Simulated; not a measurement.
AlGaN2: single-point calculation

AlGaN2 (4 atoms in the cell), computed with DFT PBE, scalar-relativistic, plane waves, PAW, no spin polarisation.

The structure derives from a Materials Project entry. Figures and captions count atoms from 1; the log counts them from 0 in places.

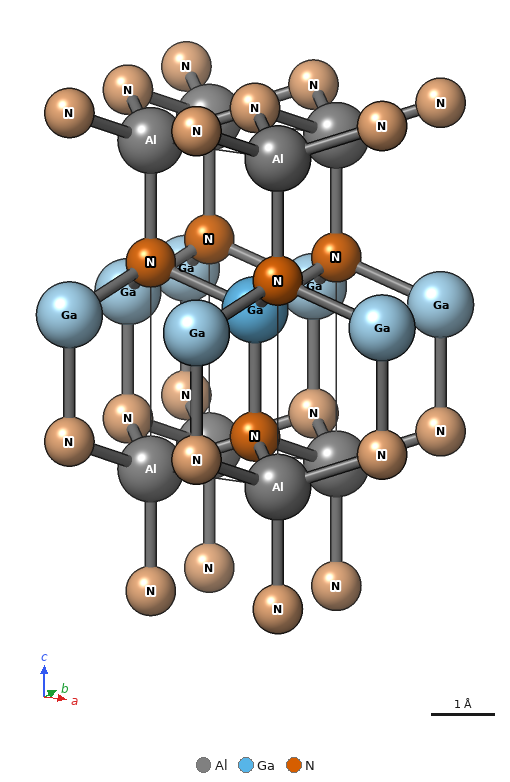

Fig. 1: The structure (ball-and-stick view of the cell of the calculation, seen slightly off an axis; neighbours outside the cell are drawn fainter). Near neighbours in the crystal (not all of them lie inside the picture): Al has 4 N at 1.84 to 1.96 Å; Ga has 4 N at 1.88 to 2.04 Å; N has 3 Al at 1.84 Å and 1 Ga at 2.04 Å; N has 1 Al at 1.96 Å and 3 Ga at 1.88 Å.

The input
```yaml
crystal:
  lattice:
    - [3.0241, 0.0, 0.0]
    - [-1.51205, 2.6189474236, 0.0]
    - [0.0, 0.0, 5.2799]
  atoms:
    - { symbol: Al, position: [0.0, 0.0, 0.9992699355] }
    - { symbol: Ga, position: [0.6666666667, 0.3333333333, 0.4972431078] }
    - { symbol: "N", position: [0.6666666667, 0.3333333333, 0.1117038913] }
    - { symbol: "N", position: [0.0, 0.0, 0.6281830753] }
basis:
  ecutwfc: 520.0
kpoints:
  mp_grid: { grid: [12, 12, 6] }
hamiltonian:
  xc: pbe
scf:
  occupations: { method: gaussian, width: 0.05 }
output:
  forces: true
  stress: true
  eigenvalues: true
  write_density: true
  write_potential: true
  elf: true
  volumetric_format: npy
```

Hardware: 1 thread of Arm Neoverse V1, 24 GiB of memory available, shared host.

Run as:
```bash
dft run input.yaml --threads 1 --pin off --max-ram 2048MiB --backend cpu --events-out ev --progress --plain --runs-dir out
```

The program's output
```
Engine: dft, aarch64-unknown-linux-gnu
Pseudopotentials: kind: paw
Pseudopotential: Al, paw, valence charge 3, recommended cutoff 420 eV (normal), Al.paw
Pseudopotential: Ga, paw, valence charge 13, recommended cutoff 420 eV (normal), Ga.paw
Pseudopotential: N, paw, valence charge 5, recommended cutoff 420 eV (normal), N.paw
Functional definition: PBE
  parameter kappa = 0.804
  parameter beta = 0.06672455060314922
  exchange = pbe_x(kappa = kappa, mu = beta*pi^2/3)
  correlation = pbe_c(beta = beta)
Crystal: 4 atoms, lattice volume = 41.817 Å³
Basis set: ecut = 520 eV, 1135 PW (Γ), exchange–correlation on 48×48×80 points (8 copies of the dense FFT grid, shifted against one another)
Bands: 17, of which v1, the nominal top of the filled ones, is band 13 counted from 1 (12 counted from 0)
Symmetry: 6 space group operations
Space group: P3m1 (ITA 156), of the structure as read, at distance tolerance 3.5e-5 Å
k-points: 100 of 864 (time reversal used)
Non-local potential: Al, projectors of the file, l = 0: 2, l = 1: 2, l = 2: 1
Non-local potential: Ga, projectors of the file, l = 0: 2, l = 1: 2, l = 2: 3, l = 3: 1
Non-local potential: N, projectors of the file, l = 0: 2, l = 1: 2, l = 2: 1
PAW form: soft (Blöchl's): semilocal exchange-correlation on the pseudo side does not see the compensation charge
PAW one-centre angular grid: Al, 110 points (default); XC on 64 Gauss nodes
PAW one-centre angular grid: Ga, 590 points (default); XC on 64 Gauss nodes
PAW one-centre angular grid: N, 110 points (default); XC on 64 Gauss nodes
Initial density: superposition of atomic densities (neutral atoms: chi_scale 0, normalization atom), corrected by the library's trained network
Initial wavefunctions: pseudopotential atomic-orbital guess
Functional: x = pbe(κ = 0.804, μ = 0.2195149727645171), c = pbe(β = 0.06672455060314922)
SCF iter   1: F=—  HF=-5091.802615 eV  |F-HF|=—  |Δ(HF+E_count)|=         —  Δρ=2.47e-3  dr2=4.49e-3  ethr=1.77e-3  ⟨swp⟩=5.3  Hψ=8638  notcnv=0
preconditioner: auto → none  [insulator: Δε(μ)=2.828 eV  Ē_g=15.944 eV  σ=0.050 eV  W_gap=1.00  n_scr=10 (ndim 8)  ℏωp=29.3 eV  f_vac=0.000  D(μ)=0.00/eV (n_scr^D=0)  ε∞_Penn≈4.4]
SCF iter   2: F=—  HF=-5091.801963 eV  |F-HF|=—  |Δ(HF+E_count)|=   6.52e-4  Δρ=9.68e-4  dr2=5.98e-4  ethr=1.73e-5  ⟨swp⟩=1.9  Hψ=3094  notcnv=0
SCF iter   3: F=—  HF=-5091.801897 eV  |F-HF|=—  |Δ(HF+E_count)|=   6.58e-5  Δρ=2.95e-4  dr2=6.83e-5  ethr=2.30e-6  ⟨swp⟩=3.0  Hψ=2982  notcnv=0
SCF iter   4: F=—  HF=-5091.801989 eV  |F-HF|=—  |Δ(HF+E_count)|=   9.16e-5  Δρ=1.29e-4  dr2=3.57e-6  ethr=2.63e-7  ⟨swp⟩=2.7  Hψ=2854  notcnv=0
SCF iter   5: F=—  HF=-5091.801990 eV  |F-HF|=—  |Δ(HF+E_count)|=   1.15e-6  Δρ=3.24e-5  dr2=1.67e-7  ethr=1.37e-8  ⟨swp⟩=2.2  Hψ=2389  notcnv=0
SCF iter   6: F=-5091.801990 eV  HF=-5091.801990 eV  |F-HF|=1.77e-9  |Δ(HF+E_count)|=   1.62e-7  Δρ=5.16e-6  dr2=6.92e-9  ethr=3.85e-10  ⟨swp⟩=8.1  Hψ=11350  notcnv=0
SCF 1 converged in 6 iterations: F = -5091.801990 eV  dr2 = 6.92e-9
  greatest PAW one-centre occupation: 0.995 electrons in one spin orbital (limit 2), on the Ga atom at site 1 (counted from 0), in its partial waves of l = 2
```

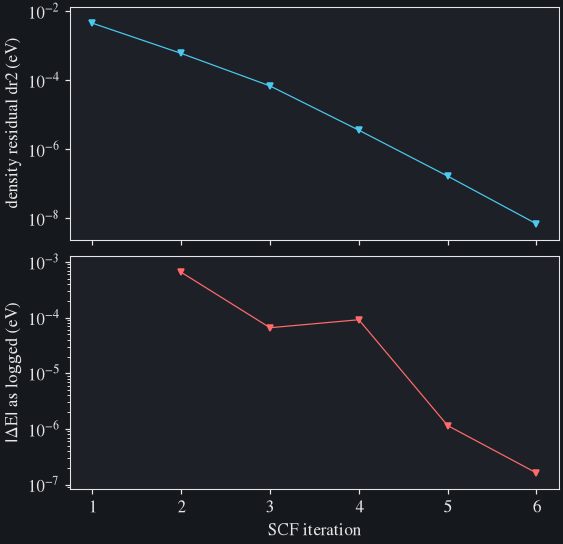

Fig. 2: Convergence of the self-consistent field: density residual dr2 and size of the energy change against the SCF iteration. The residual falls at every step.

```
SCF converged after 6 iterations
Free energy (F): -5091.801990 eV
Harris-Foulkes:  -5091.801990 eV  (|F-HF|=1.77e-9)
Internal energy: -5091.801990 eV  (E = F + TS)
E sigma→0 (E₀):  -5091.801990 eV
Fermi energy:    10.698265 eV
--- Per-component energies (eV) ---
  E_band       = 15.110465
  E_kinetic    = 410.685524
  E_local      = -2569.240648  (includes V_loc(G=0)·N_el)
  E_nonlocal   = 531.109958
  E_hartree    = 1173.684201
  E_xc         = -232.029725
  E_vxc        = -243.925356  (∫ρ·V_xc dr)
  E_paw        = -2715.905189  (= ΣΔE_a)
  E_vpaw       = -460.889885  (= ΣTr[D̂ρ^β])
  E_aug_tail   = 0.000007  (compensation charges beyond the density's cutoff)
  E_ewald      = -1690.106118
  E_smearing   = -0.000000  (= −TS)
  E_closure    = -0.000000  (closes the sum)
  Σ components = -5091.801990   (vs F -5091.801990, Δ=0.00e0)
--- Forces (eV/Å), atoms counted from 1 ---
  atom   1  Al     0.00000000     0.00000000    -0.71697926
  atom   2  Ga     0.00000000    -0.00000000    -0.86698076
  atom   3  N      0.00000000     0.00000000     0.67933140
  atom   4  N      0.00000000     0.00000000     0.90461901
  max |Σ_I F_I| component: 9.61e-6 eV/Å
--- Stress (GPa, compression-positive) ---
       27.419569       0.000000       0.000000
        0.000000      27.419569      -0.000000
        0.000000      -0.000000      -5.006851
  P = ⅓ Tr σ = 16.6108 GPa (166.108 kbar)
--- Band table (eV; the first three rows and the last of 100) ---
  k-point 0: bands = ["-6.9222", "-5.5464", "-4.1472", "-4.1472", "-3.7967", "-3.7967", "-3.2967", "2.1357", "8.2303", "8.2303", "8.7305", "9.3035", "9.3035", "12.0925", "15.7342", "18.6488", "20.2654"]
  k-point 1: bands = ["-6.8496", "-5.5990", "-4.1473", "-4.1473", "-3.7969", "-3.7969", "-3.4421", "2.5345", "8.0230", "8.2550", "8.2550", "9.2765", "9.2765", "12.7074", "15.7372", "18.4968", "19.8775"]
  k-point 2: bands = ["-6.6668", "-5.7466", "-4.1473", "-4.1473", "-3.7973", "-3.7973", "-3.6996", "3.5399", "6.6469", "8.3089", "8.3089", "9.2181", "9.2181", "13.7981", "15.6300", "18.2175", "19.1832"]
  k-point 99: bands = ["-5.7455", "-4.4691", "-4.0322", "-3.8921", "-3.8352", "-3.3128", "-1.9126", "3.0113", "4.1877", "4.6991", "4.9222", "7.5646", "7.7311", "15.3109", "15.8384", "16.3174", "16.6399"]
```

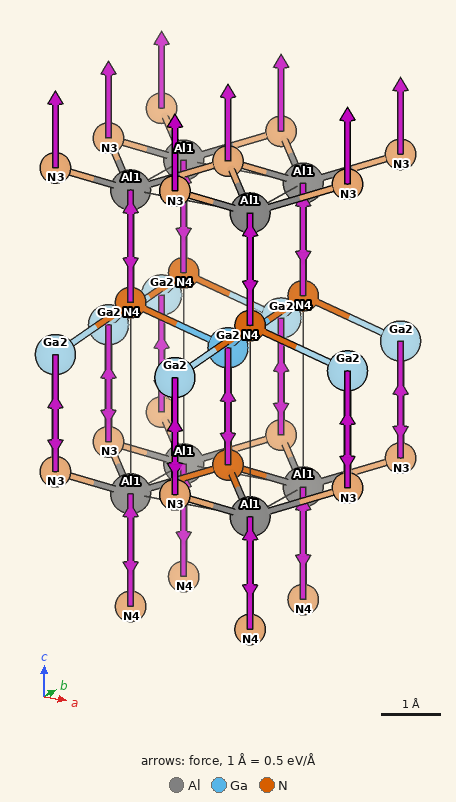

Fig. 3: Forces on the atoms as pink arrows (ball-and-stick view of the cell of the calculation, seen slightly off an axis; neighbours outside the cell are drawn fainter; atoms are numbered from 1 in the order of the input). The largest act on N4 (0.90 eV/Å); Ga2 (0.87 eV/Å); Al1 (0.72 eV/Å); N3 (0.68 eV/Å). The geometry is not a stationary point of this energy.

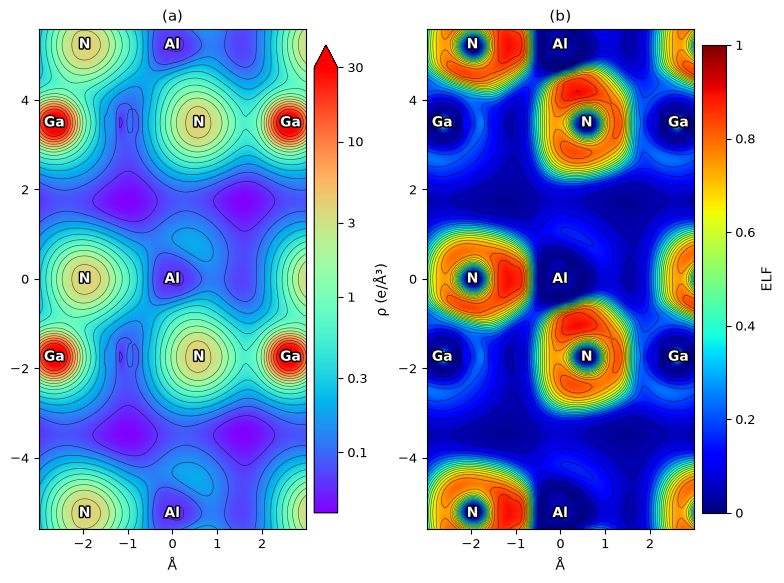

Fig. 4: (a) valence electron density; (b) ELF on the (110) plane of the conventional cell. The section cuts through Al, Ga and N sites. Al–N (1.84 Å): ρ is about 0.75 e/Å³ halfway; the ELF peaks at about 0.90 between the atoms (a shared but strongly polarised pair). Ga–N (1.88 Å): ρ is about 0.85 e/Å³ halfway; the ELF is about 0.50 at the midpoint. Ga–N (2.04 Å): the density is about 0.59 e/Å³ at the midpoint; the ELF is about 0.40 at the midpoint. Away from the nuclei the density in this plane falls to 0.04 e/Å³ at its lowest. The fields are those of the smooth PAW valence density.

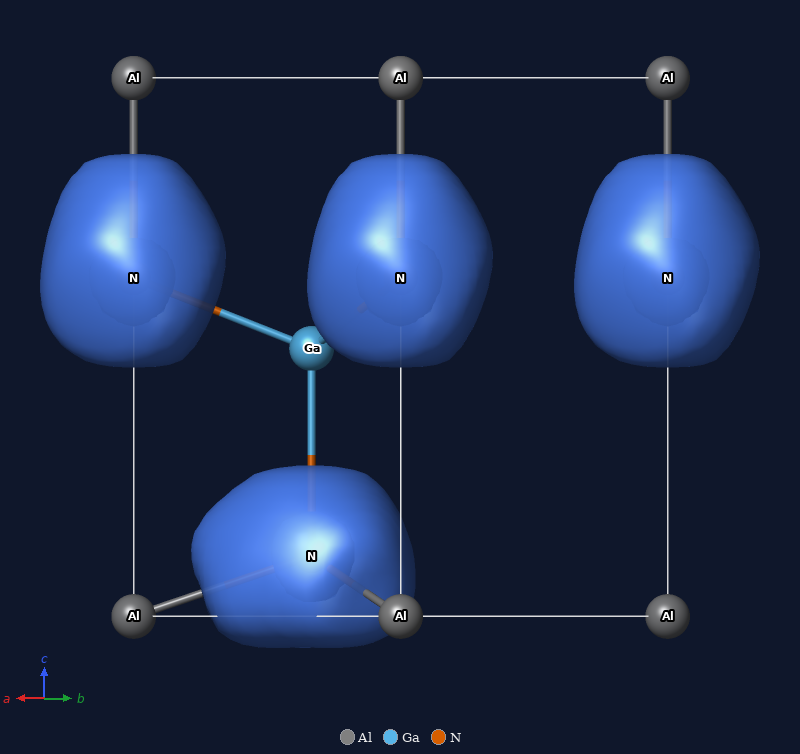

Fig. 5: Isosurface of the ELF at 0.65 (blue), seen along [110]. Core shells and regions of very low density are left out. Sticks mark near contacts. The outline is the cell set on symmetry axes. Along the contacts the grid gives the following. Al–N (1.84 Å): the ELF peaks at about 0.90 between the atoms (a shared but strongly polarised pair). Ga–N (1.88 Å): the ELF is about 0.50 at the midpoint.

Results in brief

```csv
quantity,value
outcome,converged
space group (tolerance 0.01 Å),P3m1 (156)
electrons treated,26
free energy,−5091.8020 eV
Fermi energy,10.698 eV
gap on the k-point mesh,2.79 eV
pressure,16.61 GPa
largest force (length of the vector),0.905 eV/Å
wall time,13 s
peak memory,0.38 GiB
```
